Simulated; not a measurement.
**RbCaH3 (Pm-3m): comparison of functionals at one structure, by script**

How far apart do the functionals lie for RbCaH3 (Pm-3m) at one structure? Wanted for RbCaH3 (Pm-3m): a comparison of functionals at one structure.

All numbers are computed with an electronic-structure code through its Python package. The levels of theory stand in the script.

## Step 1: Starting point

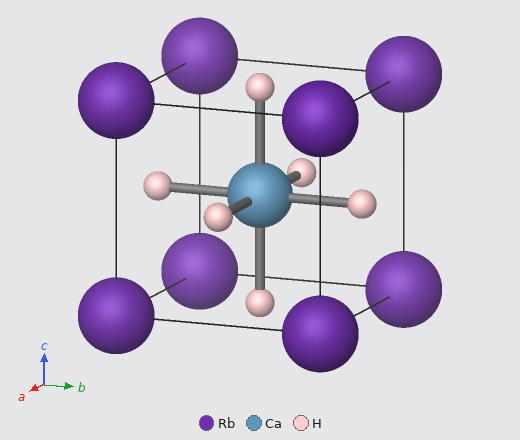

The structure that the script starts from, seen slightly off an axis (rubidium purple, calcium blue, hydrogen pink). Atoms on cell faces are repeated.

No structure file is read: the coordinates are typed or built in the script.

## Step 2: The code

File xc_rbcah3.py:

```python
"""One structure of RbCaH3 under several functionals."""

import warnings

import dft as az

warnings.simplefilter("ignore", az.DeckWarning)

lattice = az.Lattice.of(
    (4.547, 0.0, 0.0),
    (0.0, 4.547, 0.0),
    (0.0, 0.0, 4.547),
)
sites = [
    ("Rb", (0.0, 0.0, 0.0)),
    ("Ca", (0.5, 0.5, 0.5)),
    ("H", (0.0, 0.5, 0.5)),
    ("H", (0.5, 0.0, 0.5)),
    ("H", (0.5, 0.5, 0.0)),
]
xtal = az.Crystal(lattice=lattice)
for symbol, position in sites:
    xtal = xtal.atom(symbol, position)

job = xtal.calculation()
job = job.pseudopotentials("paw").basis(18 * az.Ha)
job = job.kpoints(4, center="gamma")
job = job.occupations(az.OccupationsMethod.FIXED).band_table()

rows = []
for value in ["blyp", "pbesol", "lda"]:
    data = job.functional(value).run(threads=1, backend="cpu").report
    rows.append((value, data["free_energy_ev"] / len(data["lattice"]["sites"]), data["n_iterations"], data["gap_by_band_count_ev"], data["n_kpoints"]))

print("  functional   F/atom (eV)    iterations  gap by band count (eV)      k-points")
for row in rows:
    print(f"{str(row[0]):>12s}  {row[1]:12.5f}  {row[2]:12d}  {row[3]:22.3f}  {row[4]:12d}")
```

## Step 3: Running it

Run with:

```bash
$ python xc_rbcah3.py
```

Log:

```text
  functional   F/atom (eV)    iterations  gap by band count (eV)      k-points
        blyp   -1030.46645             6                   3.444            10
      pbesol   -1011.92132             6                   3.092            10
         lda    -998.45817             6                   2.933            10
```

Wall time 4 s (1 thread of Arm Neoverse V2, shared host); peak memory 0.36 GiB.

## Step 4: The engine's runs

One row for each of the 3 runs:

| run | functional | energy (eV/atom) | gap on the mesh (eV) | SCF cycles | CPU time (s) |
| --- | --- | --- | --- | --- | --- |
| 1 | blyp | -1030.4665 | 3.44 | 6 | 1.2 |
| 2 | pbesol | -1011.9213 | 3.09 | 6 | 1 |
| 3 | lda | -998.4582 | 2.93 | 6 | 0.91 |

Totals under unlike functionals or potentials can't be compared directly.

## Step 5: Outcome

| quantity | value |
| --- | --- |
| runs compared | 3 |
| gap on the mesh | 2.93 (lda) to 3.44 eV (blyp) |

In words: The gap on the mesh runs from 2.93 eV (lda) to 3.44 eV (blyp). Notes:
- Gaps and levels are Kohn-Sham values on a finite set of k-points, without spin-orbit coupling.
- Total energies of different functionals can't be compared; pressures, moments and gaps at this one structure can.
